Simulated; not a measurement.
**The antisite O_F in VO2F (Cc) at charge 0**

One charge state (0) of a antisite in VO2F (Cc), run in a cell of 64 host atoms with 1 F taken out and 1 O put in.

Main program and level: unnamed code; plane-wave PAW DFT, PBEsol; relaxation and single points of a defect supercell.

## 1. The structure

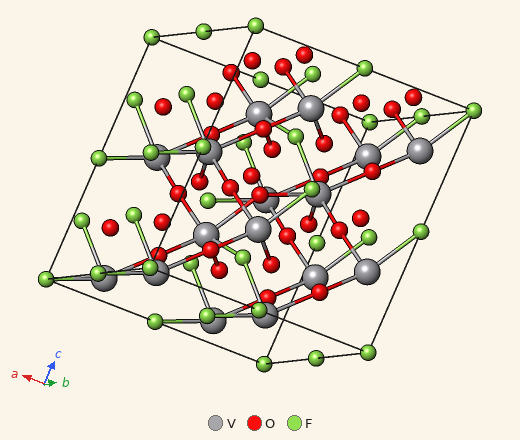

Start, viewed from a free direction; vanadium grey, oxygen red, fluorine green. Bonds to atoms that aren't drawn are left out. Some periodic images of atoms are drawn too.

The cell holds 64 atoms: 16 V, 33 O and 15 F. Its edges and angles: a = 10.492 Å, b = 10.492 Å, c = 10.358 Å, α = 119.4°, β = 119.4°, γ = 58.5°. It derives from VO2F (space group Cc). Nearest the centre at fractional (0.801, 0.272, 0.586): O48 at 0.00 Å, V42 at 1.90 Å, V33 at 2.06 Å, O46 at 2.58 Å, F47 at 2.61 Å, F39 at 2.61 Å, O13 at 2.64 Å, O45 at 2.64 Å.

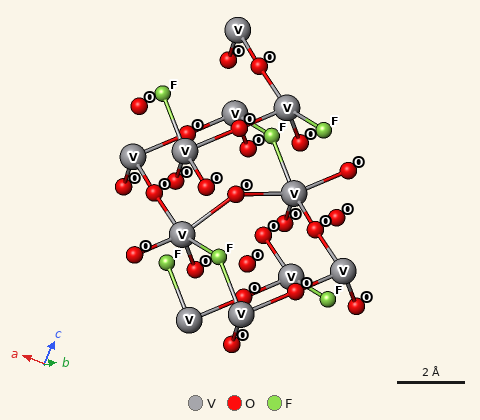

The atoms within 5 Å of the centre. Bonds to atoms that aren't drawn are left out.

Known beforehand: the electronic dielectric constant, principal values (4.32, 4.78, 6.43), and the static one, principal values (7.47, 17.42, 45.45), from a response run on this crystal (DFPT, PBEsol) at that run's own cell.

The cell's shortest repeat is 10.3 Å.

Spin is on, and the cell's moment is fixed at 1 μB.

## 2. Geometry, PBEsol

Each atom starts 0.05 Å or so off its site in a random direction. Forces are taken at one point at (¼, ¼, ¼). The electron count is odd, so at least one spin is unpaired; this run locks the moment at 1 μB.

q0_M1.relax/input.yaml reads:

```yaml
crystal:
  lattice:
    - [9.1549039, -5.12504429, -0.00491974]
    - [9.1549039, 5.12504429, -0.00491974]
    - [-5.82112496, 0.0, 8.56778155]
  atoms:
    - { symbol: V, position: [0.38322631, 0.11783034, 0.39806361] }
    - { symbol: V, position: [0.11783034, 0.38322631, 0.14806361] }
    - { symbol: O, position: [0.24473451, 0.04972783, 0.30481959] }
    - { symbol: O, position: [-0.00486438, 0.51556765, 0.27941629] }
    - { symbol: O, position: [0.04972783, 0.24473451, 0.05481959] }
    - { symbol: O, position: [0.51556765, -0.00486438, 0.02941629] }
    - { symbol: F, position: [0.27176588, 0.30079637, 0.33587651] }
    - { symbol: F, position: [0.30079637, 0.27176588, 0.08587651] }
    - { symbol: V, position: [0.38322631, 0.11783034, 0.89806361] }
    - { symbol: V, position: [0.11783034, 0.38322631, 0.64806361] }
    - { symbol: O, position: [0.24473451, 0.04972783, 0.80481959] }
    - { symbol: O, position: [-0.00486438, 0.51556765, 0.77941629] }
    - { symbol: O, position: [0.04972783, 0.24473451, 0.55481959] }
    - { symbol: O, position: [0.51556765, -0.00486438, 0.52941629] }
    - { symbol: F, position: [0.27176588, 0.30079637, 0.83587651] }
    - { symbol: F, position: [0.30079637, 0.27176588, 0.58587651] }
    - { symbol: V, position: [0.38322631, 0.61783034, 0.39806361] }
    - { symbol: V, position: [0.11783034, 0.88322631, 0.14806361] }
    - { symbol: O, position: [0.24473451, 0.54972783, 0.30481959] }
    - { symbol: O, position: [-0.00486438, 1.01556765, 0.27941629] }
    - { symbol: O, position: [0.04972783, 0.74473451, 0.05481959] }
    - { symbol: O, position: [0.51556765, 0.49513562, 0.02941629] }
    - { symbol: F, position: [0.27176588, 0.80079637, 0.33587651] }
    - { symbol: F, position: [0.30079637, 0.77176588, 0.08587651] }
    - { symbol: V, position: [0.38322631, 0.61783034, 0.89806361] }
    - { symbol: V, position: [0.11783034, 0.88322631, 0.64806361] }
    - { symbol: O, position: [0.24473451, 0.54972783, 0.80481959] }
    - { symbol: O, position: [-0.00486438, 1.01556765, 0.77941629] }
    - { symbol: O, position: [0.04972783, 0.74473451, 0.55481959] }
    - { symbol: O, position: [0.51556765, 0.49513562, 0.52941629] }
    - { symbol: F, position: [0.27176588, 0.80079637, 0.83587651] }
    - { symbol: F, position: [0.30079637, 0.77176588, 0.58587651] }
    - { symbol: V, position: [0.88322631, 0.11783034, 0.39806361] }
    - { symbol: V, position: [0.61783034, 0.38322631, 0.14806361] }
    - { symbol: O, position: [0.74473451, 0.04972783, 0.30481959] }
    - { symbol: O, position: [0.49513562, 0.51556765, 0.27941629] }
    - { symbol: O, position: [0.54972783, 0.24473451, 0.05481959] }
    - { symbol: O, position: [1.01556765, -0.00486438, 0.02941629] }
    - { symbol: F, position: [0.77176588, 0.30079637, 0.33587651] }
    - { symbol: F, position: [0.80079637, 0.27176588, 0.08587651] }
    - { symbol: V, position: [0.88322631, 0.11783034, 0.89806361] }
    - { symbol: V, position: [0.61783034, 0.38322631, 0.64806361] }
    - { symbol: O, position: [0.74473451, 0.04972783, 0.80481959] }
    - { symbol: O, position: [0.49513562, 0.51556765, 0.77941629] }
    - { symbol: O, position: [0.54972783, 0.24473451, 0.55481959] }
    - { symbol: O, position: [1.01556765, -0.00486438, 0.52941629] }
    - { symbol: F, position: [0.77176588, 0.30079637, 0.83587651] }
    - { symbol: O, position: [0.80079637, 0.27176588, 0.58587651] }
    - { symbol: V, position: [0.88322631, 0.61783034, 0.39806361] }
    - { symbol: V, position: [0.61783034, 0.88322631, 0.14806361] }
    - { symbol: O, position: [0.74473451, 0.54972783, 0.30481959] }
    - { symbol: O, position: [0.49513562, 1.01556765, 0.27941629] }
    - { symbol: O, position: [0.54972783, 0.74473451, 0.05481959] }
    - { symbol: O, position: [1.01556765, 0.49513562, 0.02941629] }
    - { symbol: F, position: [0.77176588, 0.80079637, 0.33587651] }
    - { symbol: F, position: [0.80079637, 0.77176588, 0.08587651] }
    - { symbol: V, position: [0.88322631, 0.61783034, 0.89806361] }
    - { symbol: V, position: [0.61783034, 0.88322631, 0.64806361] }
    - { symbol: O, position: [0.74473451, 0.54972783, 0.80481959] }
    - { symbol: O, position: [0.49513562, 1.01556765, 0.77941629] }
    - { symbol: O, position: [0.54972783, 0.74473451, 0.55481959] }
    - { symbol: O, position: [1.01556765, 0.49513562, 0.52941629] }
    - { symbol: F, position: [0.77176588, 0.80079637, 0.83587651] }
    - { symbol: F, position: [0.80079637, 0.77176588, 0.58587651] }
  host:
    repeats: [2, 2, 2]
    atoms:
      - { symbol: V, position: [0.76645262, 0.23566067, 0.79612723] }
      - { symbol: V, position: [0.23566067, 0.76645262, 0.29612723] }
      # ... 6 more atoms of the perfect host
basis:
  ecutwfc: 420
  xc_grid: 2
hamiltonian:
  xc: pbesol
kpoints:
  mp_grid: { grid: [1, 1, 1], shift: [0.25, 0.25, 0.25] }
magnetization:
  spin_polarized: true
  initial_magnetization: 1
  spin_locking: { lock_magnetization: hard }
scf:
  occupations: { method: fixed }
  max_iter: 100
output:
  forces: true
  charged_corrections:
    epsilon: [[5.36, 0.0, -1.05], [0.0, 4.78, 0.0], [-1.05, 0.0, 5.39]]
    static_epsilon: [[25.77, 0.0, -18.98], [0.0, 17.42, 0.0], [-18.98, 0.0, 27.15]]
    defect_position: [0.800796, 0.271766, 0.585877]
relax:
  f_tol: 0.02
  max_steps: 80
  random_displacement: { amplitude: 0.05, seed: 2082 }
checkpoint:
  write: "../q0_M1.relax.run"
  compress: false
  write_wavefunctions: true
  write_every: 100000
```

Started as:

```sh
> dft run input.yaml --threads 4 --pin off --max-ram 7536MiB --backend cpu --events-out ev --progress --plain --runs-dir out
```

Numbers of over 12 decimals in the logs are rounded to 6 here.

Output:

```text
[... repeated set-up lines and file paths are left out, and long positions are rounded to six places ...]
Engine: dft, aarch64-unknown-linux-gnu
Pseudopotentials: kind: paw
Pseudopotential: V, paw, valence charge 13, recommended cutoff 420 eV (normal), V.paw
Pseudopotential: O, paw, valence charge 6, recommended cutoff 420 eV (normal), O.paw
Pseudopotential: F, paw, valence charge 7, recommended cutoff 420 eV (normal), F.paw
Functional definition: PBEsol
  exchange = pbesol_x
  correlation = pbesol_c
Crystal: 64 atoms, lattice volume = 803.695 Å³
Basis set: ecut = 420 eV, 15709 PW (Γ), exchange–correlation on 144×144×144 points (8 copies of the dense FFT grid, shifted against one another)
Bands: 320, of which v1, the nominal top of the filled ones, is band 256 counted from 1 (255 counted from 0)
Symmetry: 1 space group operations
k-points: 1
Non-local potential: V, projectors of the file, l = 0: 3, l = 1: 2, l = 2: 3, l = 3: 1
Non-local potential: O, projectors of the file, l = 0: 2, l = 1: 2, l = 2: 1
Non-local potential: F, projectors of the file, l = 0: 2, l = 1: 2, l = 2: 1
PAW form: soft (Blöchl's): semilocal exchange-correlation on the pseudo side does not see the compensation charge
PAW frozen core: V, regenerated for the run's functional, and the local potential with it (the file was generated under x = pbe(κ = 0.804, μ = 0.219515), c = pbe(β = 0.066725))
PAW frozen core: O, regenerated for the run's functional, and the local potential with it (the file was generated under x = pbe(κ = 0.804, μ = 0.219515), c = pbe(β = 0.066725))
PAW frozen core: F, regenerated for the run's functional, and the local potential with it (the file was generated under x = pbe(κ = 0.804, μ = 0.219515), c = pbe(β = 0.066725))
PAW one-centre angular grid: V, 590 points (default); XC on 64 Gauss nodes
PAW one-centre angular grid: O, 110 points (default); XC on 64 Gauss nodes
PAW one-centre angular grid: F, 110 points (default); XC on 64 Gauss nodes
Initial density: superposition of atomic densities (chi_scale 0.1, normalization cell, long waves kept (reshape's long-wave potential 0.40 eV rms))
Starting moments: Σ|m| = 1 μB on 64 of 64 sites
Initial wavefunctions: pseudopotential atomic-orbital guess
Functional: x = pbesol(κ = 0.804, μ = 0.123457), c = pbesol(β = 0.046)
SCF iter   1: F=—  HF=-76852.088830 eV  |F-HF|=—  |Δ(HF+E_count)|=         —  Δρ=2.30e-1 (↑2.30e-1 ↓2.30e-1)  dr2=2.41e3  dr2_m=3.49e-2  M=1.000 μB ∫|m|=1.021 μB  β_m=0.30  ethr=3.10e-3  ⟨swp⟩=3.0  Hψ=1780  notcnv=0  defer=122
preconditioner: auto → Resta (q_TF=auto, 2.530 Å⁻¹)  ε∞=7.7  [insulator: Δε(μ)=0.023 eV  Ē_g=9.879 eV  n_scr=210 (ndim 8)  ℏωp=25.6 eV  f_vac=0.094  ε∞_Penn≈7.7]
spin=Collinear: Resta preconditioning applied to the charge; magnetization (m = ρ↑ − ρ↓) channel mixes plain (no charge-response kernel on spin).
SCF iter   2: F=—  HF=-76770.579463 eV  |F-HF|=—  |Δ(HF+E_count)|=    8.15e1  Δρ=1.07e-1 (↑1.06e-1 ↓1.07e-1)  dr2=2.74e2  dr2_m=6.21e-1  M=1.000 μB ∫|m|=1.065 μB  β_m=0.27  ethr=3.10e-3  ⟨swp⟩=4.0  Hψ=1889  notcnv=0  defer=124
SCF iter   3: F=—  HF=-76722.140632 eV  |F-HF|=—  |Δ(HF+E_count)|=    4.84e1  Δρ=5.64e-2 (↑5.54e-2 ↓5.64e-2)  dr2=7.07e1  dr2_m=2.66e-1  M=1.000 μB ∫|m|=1.076 μB  β_m=0.42  ethr=3.10e-3  ⟨swp⟩=3.0  Hψ=1178  notcnv=0  defer=125
SCF iter   4: F=—  HF=-76707.627533 eV  |F-HF|=—  |Δ(HF+E_count)|=    1.45e1  Δρ=2.36e-2 (↑2.00e-2 ↓2.36e-2)  dr2=1.19e1  dr2_m=2.39e-1  M=1.000 μB ∫|m|=1.174 μB  β_m=0.44  ethr=3.10e-3  ⟨swp⟩=2.0  Hψ=1198  notcnv=0  defer=122
SCF iter   5: F=—  HF=-76706.412901 eV  |F-HF|=—  |Δ(HF+E_count)|=    1.21e0  Δρ=1.39e-2 (↑1.21e-2 ↓1.39e-2)  dr2=5.56e0  dr2_m=6.70e-2  M=1.000 μB ∫|m|=1.222 μB  β_m=0.42  ethr=2.32e-3  ⟨swp⟩=2.0  Hψ=994  notcnv=0  defer=121
SCF iter   6: F=—  HF=-76706.217752 eV  |F-HF|=—  |Δ(HF+E_count)|=   1.95e-1  Δρ=1.19e-2 (↑8.09e-3 ↓1.19e-2)  dr2=3.20e0  dr2_m=1.19e-1  M=1.000 μB ∫|m|=1.333 μB  β_m=0.41  ethr=1.09e-3  ⟨swp⟩=2.0  Hψ=838  notcnv=0  defer=121
SCF iter   7: F=—  HF=-76705.979625 eV  |F-HF|=—  |Δ(HF+E_count)|=   2.38e-1  Δρ=5.94e-3 (↑5.57e-3 ↓5.94e-3)  dr2=1.35e0  dr2_m=5.94e-3  M=1.000 μB ∫|m|=1.361 μB  β_m=0.41  ethr=6.25e-4  ⟨swp⟩=2.0  Hψ=667  notcnv=0  defer=125
SCF iter   8: F=—  HF=-76705.883474 eV  |F-HF|=—  |Δ(HF+E_count)|=   9.62e-2  Δρ=3.75e-3 (↑2.94e-3 ↓3.75e-3)  dr2=3.74e-1  dr2_m=1.23e-2  M=1.000 μB ∫|m|=1.389 μB  β_m=0.48  ethr=2.64e-4  ⟨swp⟩=2.5  Hψ=797  notcnv=0  defer=125
SCF iter   9: F=—  HF=-76705.897185 eV  |F-HF|=—  |Δ(HF+E_count)|=   1.37e-2  Δρ=2.20e-3 (↑1.93e-3 ↓2.20e-3)  dr2=1.63e-1  dr2_m=8.20e-4  M=1.000 μB ∫|m|=1.415 μB  β_m=0.48  ethr=7.33e-5  ⟨swp⟩=2.0  Hψ=985  notcnv=0  defer=125
SCF iter  10: F=—  HF=-76705.912154 eV  |F-HF|=—  |Δ(HF+E_count)|=   1.50e-2  Δρ=1.33e-3 (↑1.18e-3 ↓1.33e-3)  dr2=6.02e-2  dr2_m=6.29e-4  M=1.000 μB ∫|m|=1.422 μB  β_m=0.44  ethr=3.19e-5  ⟨swp⟩=3.0  Hψ=814  notcnv=0  defer=125
SCF iter  11: F=—  HF=-76705.923301 eV  |F-HF|=—  |Δ(HF+E_count)|=   1.11e-2  Δρ=6.48e-4 (↑5.06e-4 ↓6.48e-4)  dr2=1.14e-2  dr2_m=2.69e-4  M=1.000 μB ∫|m|=1.425 μB  β_m=0.44  ethr=1.18e-5  ⟨swp⟩=2.5  Hψ=814  notcnv=0  defer=125
[...]
relax step   5: F+E_penalty+E_count = -76707.75568582 eV  Δ(F+E_penalty+E_count) = -3.568e-1 eV  max|allowed force component| = 1.556e-1 eV/Å  Δτ_max = 0.0978 Å  (16 SCF iters, accepted)
relax step   6: F+E_penalty+E_count = -76707.80001114 eV  Δ(F+E_penalty+E_count) = -4.433e-2 eV  max|allowed force component| = 1.159e-1 eV/Å  Δτ_max = 0.0562 Å  (14 SCF iters, dr2 threshold 1.51e-6 eV, accepted)
relax step   7: F+E_penalty+E_count = -76707.78360445 eV  Δ(F+E_penalty+E_count) = +1.641e-2 eV  max|allowed force component| = 2.969e-1 eV/Å  Δτ_max = 0.1500 Å  (14 SCF iters, dr2 threshold 8.40e-7 eV, rejected (line search))
relax step   8: F+E_penalty+E_count = -76707.82099372 eV  Δ(F+E_penalty+E_count) = -2.098e-2 eV  max|allowed force component| = 5.645e-2 eV/Å  Δτ_max = 0.0544 Å  (15 SCF iters, accepted)
relax step   9: F+E_penalty+E_count = -76707.81857922 eV  Δ(F+E_penalty+E_count) = +2.414e-3 eV  max|allowed force component| = 1.225e-1 eV/Å  Δτ_max = 0.0750 Å  (13 SCF iters, dr2 threshold 7.55e-7 eV, rejected (line search))
relax step  10: F+E_penalty+E_count = -76707.82727492 eV  Δ(F+E_penalty+E_count) = -6.281e-3 eV  max|allowed force component| = 5.654e-2 eV/Å  Δτ_max = 0.0367 Å  (14 SCF iters, accepted)
relax step  11: F+E_penalty+E_count = -76707.82808646 eV  Δ(F+E_penalty+E_count) = -8.115e-4 eV  max|allowed force component| = 8.450e-2 eV/Å  Δτ_max = 0.0331 Å  (11 SCF iters, dr2 threshold 7.58e-7 eV, accepted)
relax step  12: F+E_penalty+E_count = -76707.82991028 eV  Δ(F+E_penalty+E_count) = -1.824e-3 eV  max|allowed force component| = 2.733e-2 eV/Å  Δτ_max = 0.0077 Å  (7 SCF iters, dr2 threshold 7.14e-6 eV, accepted)
relax step  13: F+E_penalty+E_count = -76707.82880693 eV  Δ(F+E_penalty+E_count) = +1.103e-3 eV  max|allowed force component| = 7.820e-2 eV/Å  Δτ_max = 0.0290 Å  (13 SCF iters, rejected (line search))
[...]
relax step  14: F+E_penalty+E_count = -76707.83066650 eV  Δ(F+E_penalty+E_count) = -7.562e-4 eV  max|allowed force component| = 1.755e-2 eV/Å  Δτ_max = 0.0141 Å  (13 SCF iters, accepted)
NSCF: frozen V_eff on 1 k-points
the band table was solved once a step of the walk had ended and its energy, with any forces and stress, was formed, with the checks that follow a solve (2446 applications of the Hamiltonian). They found nothing against the state; [...]
SCF converged after 13 iterations
Stability checked in part: among states of this total moment the steps that led to this state did not find it unstable. No probe was made; neither looks for a lower state of another moment (fixed_total_moment; see scf.lower_state_search)
Magnetization: 1.0000 μB (256.0000 up, 255.0000 down)
Absolute magnetization: 1.4681 μB (∫|ρ↑−ρ↓|, with the PAW one-centre terms)
Spin contamination: 0.0161 ħ² per cell (⟨S²⟩ above its minimum at these occupations)
Per-site moments (μB) at R_I (Å): [(-0.00628149, 0.663498), (-0.000482681, 0.663686), (0.00432568, 0.663498), [... 61 left out ...]
Free energy (F): -76707.830667 eV
Harris-Foulkes:  -76707.830667 eV  (|F-HF|=7.97e-9)
Internal energy: -76707.830667 eV  (E = F + TS)
E sigma→0 (E₀):  -76707.830667 eV
Fermi energy:    3.583241 (↑ 3.546046, ↓ 3.583241) eV
--- Per-component energies (eV) ---
  E_band       = -6364.708322
  E_kinetic    = 14175.311844
  E_local      = -50251.498631  (includes V_loc(G=0)·N_el)
  E_nonlocal   = 1897.569990
  E_hartree    = 20112.893660
  E_xc         = -5620.188420
  E_vxc        = -7195.796298  (∫ρ·V_xc dr)
  E_paw        = -25245.972871  (= ΣΔE_a)
  E_vpaw       = -5216.196710  (= ΣTr[D̂ρ^β])
  E_aug_tail   = 0.114282  (compensation charges beyond the density's cutoff)
  E_ewald      = -31780.256527
  E_core_change = 4.196006  (= ΣΔE_core)
  E_smearing   = -0.000000  (= −TS)
  E_closure    = -0.000000  (closes the sum)
  Σ components = -76707.830667   (vs F -76707.830667, Δ=0.00e0)
--- Forces (eV/Å), atoms counted from 1 ---
  atom   1  V      0.00077248    -0.00682362     0.00740197
  atom   2  V     -0.00402804     0.00406483     0.00706137
  [... 10 atoms left out ...]
  atom  13  O      0.00056867     0.00372836     0.00023035
  [... 16 atoms left out ...]
  atom  30  O     -0.00213208     0.00480553     0.00058410
  [... 2 atoms left out ...]
  atom  33  V      0.00660001    -0.01445966    -0.00545346
  [... 5 atoms left out ...]
  atom  39  F      0.00150490     0.00545891    -0.00117443
  [... 2 atoms left out ...]
  atom  42  V     -0.00762483    -0.00287499    -0.00091299
  [... 2 atoms left out ...]
  atom  45  O     -0.00448505     0.00831638    -0.00207354
  atom  46  O      0.00057576    -0.00875760     0.00307114
  atom  47  F      0.00168695     0.00493976     0.00190784
  atom  48  O      0.00658519    -0.00347507    -0.00086927
  [... 10 atoms left out ...]
  atom  59  O      0.01303505    -0.00283431     0.00619393
  [... 5 atoms left out ...]
  max |Σ_I F_I| component: 5.21e-5 eV/Å
--- Band table (eV) ---
  k-point 0 ↑: bands = ["-60.5373", "-60.4475", "-60.4073", "-60.3949", [... 312 left out ...] "8.8649", "9.0933", "9.2223", "9.5391"]
  k-point 0 ↓: bands = ["-60.5507", "-60.4495", "-60.4173", "-60.3956", [... 312 left out ...] "8.8726", "9.0980", "9.2253", "9.5436"]
--- Relaxed structure (14 steps of the walk, 10 accepted, 0 SCFs on fresh bases) ---
  F+E_penalty+E_count = -76707.83066650 eV   max|allowed force component| = 1.755e-2 eV/Å
  atoms:
    - { symbol: V, position: [0.387521, 0.118813, 0.398596] }
    - { symbol: V, position: [0.120989, 0.383894, 0.148782] }
    [... 10 atoms left out ...]
    - { symbol: O, position: [0.037353, 0.257272, 0.564770] }
    [... 16 atoms left out ...]
    - { symbol: O, position: [0.523134, 0.498376, 0.529070] }
    [... 2 atoms left out ...]
    - { symbol: V, position: [0.885030, 0.120048, 0.400082] }
    [... 5 atoms left out ...]
    - { symbol: F, position: [0.764539, 0.302676, 0.336507] }
    [... 2 atoms left out ...]
    - { symbol: V, position: [0.629792, 0.382800, 0.644224] }
    [... 2 atoms left out ...]
    - { symbol: O, position: [0.541089, 0.255336, 0.560440] }
    - { symbol: O, position: [1.023596, -0.009657, 0.526389] }
    - { symbol: F, position: [0.765889, 0.302744, 0.842907] }
    - { symbol: O, position: [0.788606, 0.251352, 0.571613] }
    [... 10 atoms left out ...]
    - { symbol: O, position: [0.760245, 0.530483, 0.797750] }
    [... 5 atoms left out ...]
```

It took 9.7 min on 4 threads of Arm Neoverse V1, shared host; peak memory 2.9 GiB.

Step by step:

```
step  energy less that of the first step (eV)  largest force component (eV/Å)
   1                                   0.0000                          3.2007
   2                                  -1.2944                          1.7038
   3                                  -1.4653                          0.6858
   4                                  -1.3681                          1.8780
   5                                  -1.8221                          0.1556
   6                                  -1.8664                          0.1159
   7                                  -1.8500                          0.2969
   8                                  -1.8874                          0.0564
   9                                  -1.8850                          0.1225
  10                                  -1.8937                          0.0565
  11                                  -1.8945                          0.0845
  12                                  -1.8963                          0.0273
  13                                  -1.8952                          0.0782
  14                                  -1.8971                          0.0176
```

Relaxation steps 4, 7, 9, 13 were tried and not accepted.

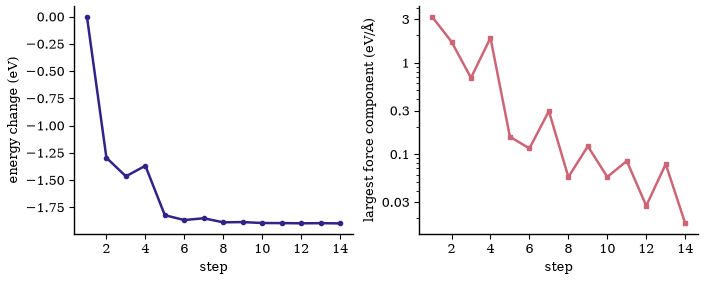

Energy and largest force along the relaxation.

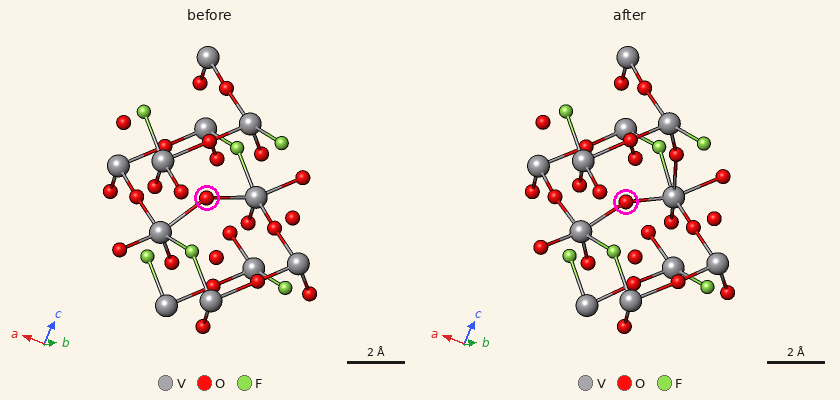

Before and after: the atoms that start within 5 Å of the centre. O48, which moves most, is ringed if it is among them. Bonds to atoms that aren't drawn are left out.

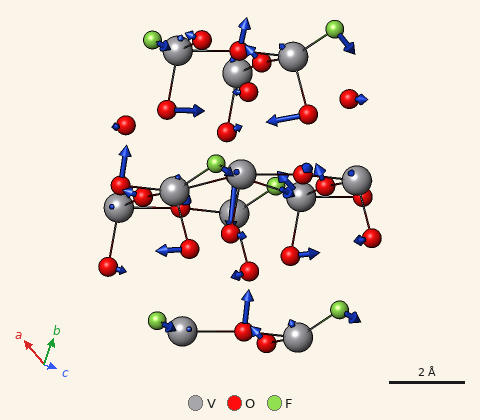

Displacements in the relaxation from the typed sites near the centre, exaggerated, the mean shift taken out; the longest in the cell stands for 0.25 Å. Bonds to atoms that aren't drawn are left out.

The atoms that moved most (Å, from the sites as typed, ahead of the random displacement, the mean shift of all atoms taken out):

```
atom      dx      dy      dz  length
 O48  -0.217  -0.036  -0.123   0.252
 O52   0.170   0.040   0.058   0.185
 F56  -0.171  -0.063  -0.021   0.183
 O59   0.006  -0.172  -0.062   0.183
 O21  -0.056   0.163   0.038   0.177
 O20   0.158   0.042   0.064   0.175
 F24  -0.168  -0.044  -0.010   0.174
 O13  -0.057   0.134   0.084   0.168
```

The largest force component ends at 0.0176 eV/Å, within the tolerance of 0.02 eV/Å. The energy fell by 1.90 eV, counted from the randomly displaced start.

Neighbours of O48 at the end:

```
atom  distance (Å)
 V42         1.747
 V33         1.996
 O45         2.521
 O46         2.571
 F39         2.613
 O35         2.615
 O30         2.653
 O13         2.679
 O59         2.682
 F47         2.698
```

(Part 1 of 2 ends here.)

[Logs are printed without paths, hosts, clocks, repeated set-up lines and the standing remarks that a program may print on its own settings, such as how far it seeks lower states.]

[Hosts, paths, dates, database ids (printed as entryN), source tags and the programs' standing remarks are cut or masked in the printed files.]

[A defect's name tells the site on which it was built; relaxed atoms can leave that site.]

[For some hosts the program warned that the k-mesh of the response run may be too coarse for force constants and the static dielectric constant; such warnings are not shown here.]
